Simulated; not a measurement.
# How BaS expands on heating

BaS (space group Fm3̄m, No. 225), with a = 6.511 Å. Computed with RPBE phonons from the program in the quasi-harmonic approximation.

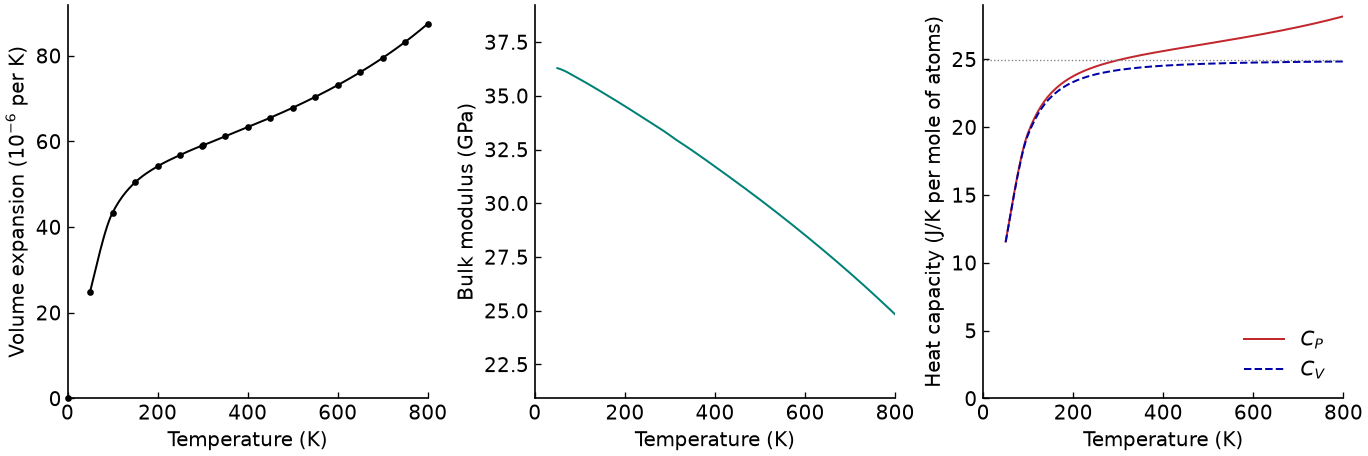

At 300 K the volume grows by 59.1 × 10⁻⁶ per kelvin, which is 19.7 × 10⁻⁶ for a length. The bulk modulus falls from 36 GPa near 0 K to 25 GPa at 800 K. At 800 K the heat capacity at constant pressure exceeds that at constant volume by 3.3 J/K per mole of atoms. These are quasi-harmonic values: phonons at several volumes, no other anharmonic effects.

Cost of the run (DFPT phonons and thermal expansion, RPBE, BaS, 2 atoms, k-mesh 8×8×8, cutoff 487.2 eV, q-mesh 4×4×4): 17 min of wall time on 4 threads of Arm Neoverse V1, shared host.
